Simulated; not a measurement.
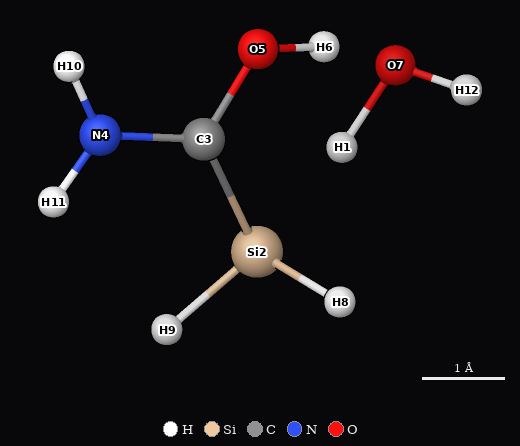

The structure as given in the input (ball-and-stick view, seen at a tilt; atoms are numbered from 1 in the order of the input).

# Geometry relaxation of CH₇NO₂Si (part 1 of 2)

System: CH₇NO₂Si.
Method: RKS PBE0-D4/def2-SVP.

The input holds or restrains some coordinates. Figures and captions count atoms from 1; the log counts them from 0 in places.

### Input
```yaml
crystal:
  periodic: [false, false, false]
  atoms:
    - {symbol: H, position_ang: [1.713700, 0.139500, -0.498400]}
    - {symbol: Si, position_ang: [0.734300, -0.981000, 0.580700]}
    - {symbol: C, position_ang: [-0.765000, -0.004900, 0.021500]}
    - {symbol: N, position_ang: [-1.948000, -0.582300, -0.190300]}
    - {symbol: O, position_ang: [-0.669500, 1.215300, -0.445200]}
    - {symbol: H, position_ang: [0.337900, 1.441400, -0.602800]}
    - {symbol: O, position_ang: [1.817200, 1.294600, -0.889000]}
    - {symbol: H, position_ang: [1.044800, -0.371900, 1.880300]}
    - {symbol: H, position_ang: [0.198100, -2.314800, 0.876600]}
    - {symbol: H, position_ang: [-2.677300, -0.091100, -0.687000]}
    - {symbol: H, position_ang: [-2.139100, -1.491000, 0.189200]}
    - {symbol: H, position_ang: [2.352800, 1.746100, -0.235800]}
basis:
  gaussian: {orbitals: def2-SVP}
hamiltonian: {xc: pbe0, dispersion: d4}
relax: {f_tol: 0.04, max_steps: 150, escape_saddle: false, constraints: [{distance: [4, 5]}, {distance: [0, 6]}, {distance: [0, 1]}, {distance: [5, 6]}]}
```

Command:
```bash
dft run in.yaml --threads 8 --pin off --events-out ev --progress --plain --max-ram 19148MiB
```

### Log
```
Functional definition: PBE0
  name "PBE0"
  cite "Adamo & Barone, J. Chem. Phys. 110, 6158 (1999) doi:10.1063/1.478522"
  cite "Perdew, Burke & Ernzerhof, Phys. Rev. Lett. 77, 3865 (1996) doi:10.1103/PhysRevLett.77.3865"
  parent pbe
  parameter a = 0.25
  parameter kappa = 0.804
  parameter beta = 0.06672455060314922
  exchange = (1 - a)*pbe_x(kappa = kappa, mu = beta*pi^2/3) + a*exact_x
  correlation = pbe_c(beta = beta)
1176 factors; integrals over basis functions are off by at most 4.1e-4 eV
mean field evaluation 1: about -14586.4420 eV, gradient 6.0e1 eV
mean field evaluation 2: about -14576.6267 eV, gradient 9.2e1 eV
mean field evaluation 4: about -14593.0190 eV, gradient 4.7e0 eV
mean field evaluation 8: about -14593.0930 eV, gradient 1.4e-1 eV
mean field evaluation 16: about -14593.0931 eV, gradient 2.4e-5 eV
mean field -14593.09306357 eV, -536.2862785325 hartree, gradient 2.4e-5 eV, S^2 0.000000; 0 other end points of the search recorded, 0 dependent functions left out
the calculation of the forces begins
reference -14593.09308971 eV, -536.2862794929 hartree; 25, 25 occupied and 84, 84 virtual orbitals, 1176 factors
relax step   1: F+E_penalty+E_count = -14593.29375387 eV  Δ(F+E_penalty+E_count) = +0.000e0 eV  max|allowed force component| = 9.895e-1 eV/Å  Δτ_max = 0.0000 Å  (26 SCF iters, accepted)
  distance O 4 - H 5 held at 1.044420 Å   reaction = -1.0833e-1 eV/Å
  distance H 0 - O 6 held at 1.223739 Å   reaction = +1.9681e0 eV/Å
  distance H 0 - Si 1 held at 1.838260 Å   reaction = +2.0598e-1 eV/Å
  distance H 5 - O 6 held at 1.513866 Å   reaction = +5.0338e-1 eV/Å
these checks for a lower state are left out or cut short: starts, cluster_reference, orbital_swaps, neighbouring_geometries, increment
1176 factors; integrals over basis functions are off by at most 4.2e-4 eV
mean field -14593.19586096 eV, -536.2900562668 hartree, gradient 2.6e-5 eV, S^2 0.000000; 0 other end points of the search recorded, 0 dependent functions left out
the calculation of the forces begins
reference -14593.19588722 eV, -536.2900572320 hartree; 25, 25 occupied and 84, 84 virtual orbitals, 1176 factors
relax step   2: F+E_penalty+E_count = -14593.39763903 eV  Δ(F+E_penalty+E_count) = -1.039e-1 eV  max|allowed force component| = 9.195e-1 eV/Å  Δτ_max = 0.0876 Å  (30 SCF iters, accepted)
  distance O 4 - H 5 held at 1.044420 Å   reaction = -2.4321e-2 eV/Å
  distance H 0 - O 6 held at 1.223739 Å   reaction = +1.7166e0 eV/Å
  distance H 0 - Si 1 held at 1.838260 Å   reaction = -1.6287e-1 eV/Å
  distance H 5 - O 6 held at 1.513866 Å   reaction = +3.9699e-1 eV/Å
these checks for a lower state are left out or cut short: starts, cluster_reference, orbital_swaps, neighbouring_geometries, increment
1176 factors; integrals over basis functions are off by at most 4.2e-4 eV
mean field -14593.23633646 eV, -536.2915437141 hartree, gradient 2.6e-5 eV, S^2 0.000000; 0 other end points of the search recorded, 0 dependent functions left out
the calculation of the forces begins
reference -14593.23636284 eV, -536.2915446833 hartree; 25, 25 occupied and 84, 84 virtual orbitals, 1176 factors
relax step   3: F+E_penalty+E_count = -14593.43861316 eV  Δ(F+E_penalty+E_count) = -4.097e-2 eV  max|allowed force component| = 4.127e-1 eV/Å  Δτ_max = 0.0718 Å  (30 SCF iters, accepted)
  distance O 4 - H 5 held at 1.044420 Å   reaction = -3.4293e-3 eV/Å
  distance H 0 - O 6 held at 1.223739 Å   reaction = +1.7230e0 eV/Å
  distance H 0 - Si 1 held at 1.838260 Å   reaction = -4.2903e-1 eV/Å
  distance H 5 - O 6 held at 1.513866 Å   reaction = +3.0567e-1 eV/Å
these checks for a lower state are left out or cut short: starts, cluster_reference, orbital_swaps, neighbouring_geometries, increment
1176 factors; integrals over basis functions are off by at most 4.2e-4 eV
mean field evaluation 32: about -14593.1971 eV, gradient 2.5e0 eV
mean field -14593.24752908 eV, -536.2919550352 hartree, gradient 1.9e-5 eV, S^2 0.000000; 0 other end points of the search recorded, 0 dependent functions left out
the calculation of the forces begins
reference -14593.24755541 eV, -536.2919560030 hartree; 25, 25 occupied and 84, 84 virtual orbitals, 1176 factors
relax step   4: F+E_penalty+E_count = -14593.44955163 eV  Δ(F+E_penalty+E_count) = -1.094e-2 eV  max|allowed force component| = 1.905e-1 eV/Å  Δτ_max = 0.0506 Å  (31 SCF iters, accepted)
  distance O 4 - H 5 held at 1.044420 Å   reaction = +4.0708e-2 eV/Å
  distance H 0 - O 6 held at 1.223739 Å   reaction = +1.7888e0 eV/Å
  distance H 0 - Si 1 held at 1.838260 Å   reaction = -3.9450e-1 eV/Å
  distance H 5 - O 6 held at 1.513866 Å   reaction = +3.8613e-1 eV/Å
these checks for a lower state are left out or cut short: starts, cluster_reference, orbital_swaps, neighbouring_geometries, increment
1176 factors; integrals over basis functions are off by at most 4.5e-4 eV
mean field -14593.24394778 eV, -536.2918234248 hartree, gradient 1.5e-5 eV, S^2 0.000000; 0 other end points of the search recorded, 0 dependent functions left out
the calculation of the forces begins
reference -14593.24397403 eV, -536.2918243894 hartree; 25, 25 occupied and 84, 84 virtual orbitals, 1176 factors
relax step   5: F+E_penalty+E_count = -14593.44624894 eV  Δ(F+E_penalty+E_count) = +3.303e-3 eV  max|allowed force component| = 4.879e-1 eV/Å  Δτ_max = 0.1611 Å  (30 SCF iters, rejected (line search))
  distance O 4 - H 5 held at 1.044420 Å   reaction = +5.9302e-2 eV/Å
  distance H 0 - O 6 held at 1.223739 Å   reaction = +1.7612e0 eV/Å
  distance H 0 - Si 1 held at 1.838260 Å   reaction = -2.5846e-1 eV/Å
  distance H 5 - O 6 held at 1.513866 Å   reaction = +5.6510e-1 eV/Å
these checks for a lower state are left out or cut short: starts, cluster_reference, orbital_swaps, neighbouring_geometries, increment
1176 factors; integrals over basis functions are off by at most 4.4e-4 eV
mean field -14593.25571253 eV, -536.2922557714 hartree, gradient 1.5e-5 eV, S^2 0.000000; 0 other end points of the search recorded, 0 dependent functions left out
the calculation of the forces begins
reference -14593.25573888 eV, -536.2922567400 hartree; 25, 25 occupied and 84, 84 virtual orbitals, 1176 factors
relax step   6: F+E_penalty+E_count = -14593.45775971 eV  Δ(F+E_penalty+E_count) = -8.208e-3 eV  max|allowed force component| = 6.831e-2 eV/Å  Δτ_max = 0.0803 Å  (29 SCF iters, accepted)
  distance O 4 - H 5 held at 1.044420 Å   reaction = -6.3753e-3 eV/Å
  distance H 0 - O 6 held at 1.223739 Å   reaction = +1.7649e0 eV/Å
  distance H 0 - Si 1 held at 1.838260 Å   reaction = -3.0724e-1 eV/Å
  distance H 5 - O 6 held at 1.513866 Å   reaction = +4.3567e-1 eV/Å
these checks for a lower state are left out or cut short: starts, cluster_reference, orbital_swaps, neighbouring_geometries, increment
1176 factors; integrals over basis functions are off by at most 4.5e-4 eV
mean field -14593.25552761 eV, -536.2922489758 hartree, gradient 1.6e-5 eV, S^2 0.000000; 0 other end points of the search recorded, 0 dependent functions left out
the calculation of the forces begins
reference -14593.25555398 eV, -536.2922499448 hartree; 25, 25 occupied and 84, 84 virtual orbitals, 1176 factors
relax step   7: F+E_penalty+E_count = -14593.45755270 eV  Δ(F+E_penalty+E_count) = +2.070e-4 eV  max|allowed force component| = 6.152e-2 eV/Å  Δτ_max = 0.0394 Å  (30 SCF iters, rejected (line search))
  distance O 4 - H 5 held at 1.044420 Å   reaction = +5.5362e-4 eV/Å
  distance H 0 - O 6 held at 1.223739 Å   reaction = +1.7640e0 eV/Å
  distance H 0 - Si 1 held at 1.838260 Å   reaction = -3.0625e-1 eV/Å
  distance H 5 - O 6 held at 1.513866 Å   reaction = +4.4863e-1 eV/Å
these checks for a lower state are left out or cut short: starts, cluster_reference, orbital_swaps, neighbouring_geometries, increment
1176 factors; integrals over basis functions are off by at most 4.5e-4 eV
mean field evaluation 64: about -14593.2563 eV, gradient 1.6e-4 eV
mean field -14593.25632113 eV, -536.2922781369 hartree, gradient 1.6e-5 eV, S^2 0.000000; 0 other end points of the search recorded, 0 dependent functions left out
the calculation of the forces begins
reference -14593.25634749 eV, -536.2922791057 hartree; 25, 25 occupied and 84, 84 virtual orbitals, 1176 factors
relax step   8: F+E_penalty+E_count = -14593.45829167 eV  Δ(F+E_penalty+E_count) = -5.320e-4 eV  max|allowed force component| = 2.434e-2 eV/Å  Δτ_max = 0.0197 Å  (30 SCF iters, accepted)
```

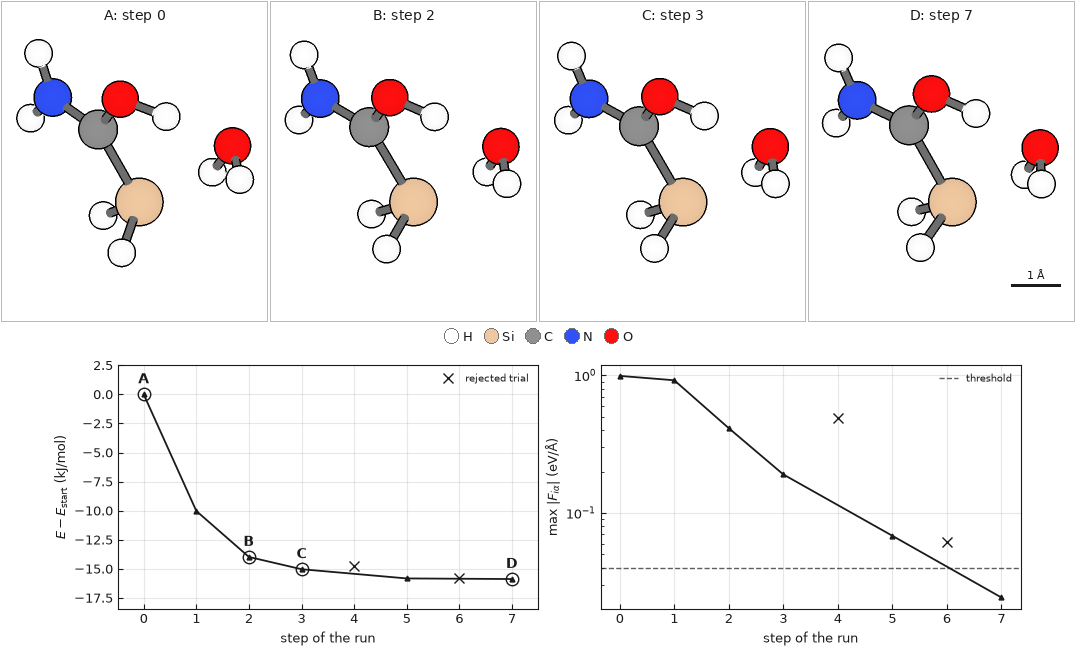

Frames of the restrained relaxation (ball-and-stick view, seen at a tilt) above the curves, on which the letters mark them (the first geometry is step 0 here and step 1 in the log).

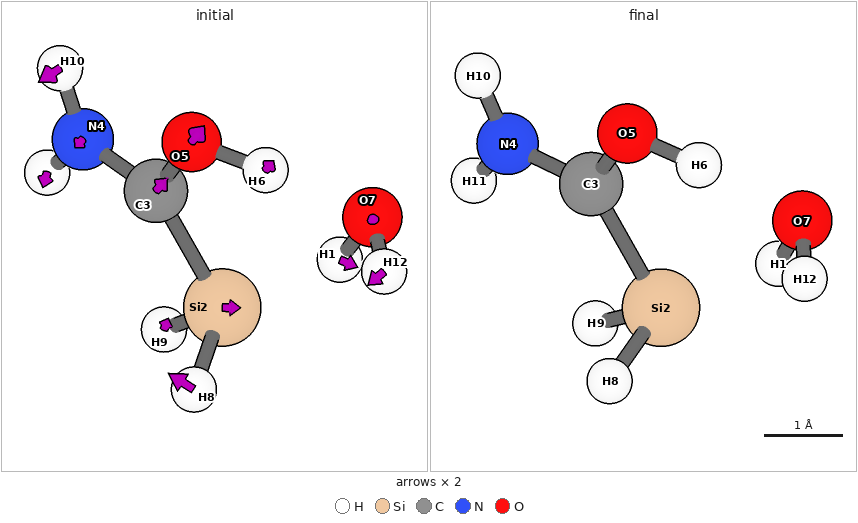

Before (left) and after (right) the restrained relaxation, at one scale (ball-and-stick view, seen at a tilt). The pink arrows give the displacements, magnified 2 times. After 7 geometry steps the energy has fallen by 15.9 kJ/mol. The largest force component left free by the constraints goes from 0.99 to 0.024 eV/Å. The line search rejected the trial steps at points 4, 6 (counted from 0) and went back. The largest move after the best rigid fit is that of H8, 0.20 Å. By element the largest moves are H 0.20 Å, O 0.18 Å, C 0.13 Å, Si 0.13 Å, N 0.09 Å. Among the contacts that change: Si2–C3 1.874 → 1.954 Å, Si2–H8 1.468 → 1.516 Å, C3–O5 1.310 → 1.286 Å, C3–N4 1.333 → 1.322 Å. Among the angles that change: C3–Si2–H8 102.5° → 94.8°, C3–Si2–H9 104.0° → 97.8°, H1–O7–H12 105.9° → 101.1°. (Atoms are counted from 1 in the order of the input.)

Run time: a run of the PBE0-D4/def2-SVP calculation behind this (12 atoms in its input) took 10 s of wall time on 8 threads of Arm Neoverse V1. The host was shared, and the program was a development build.
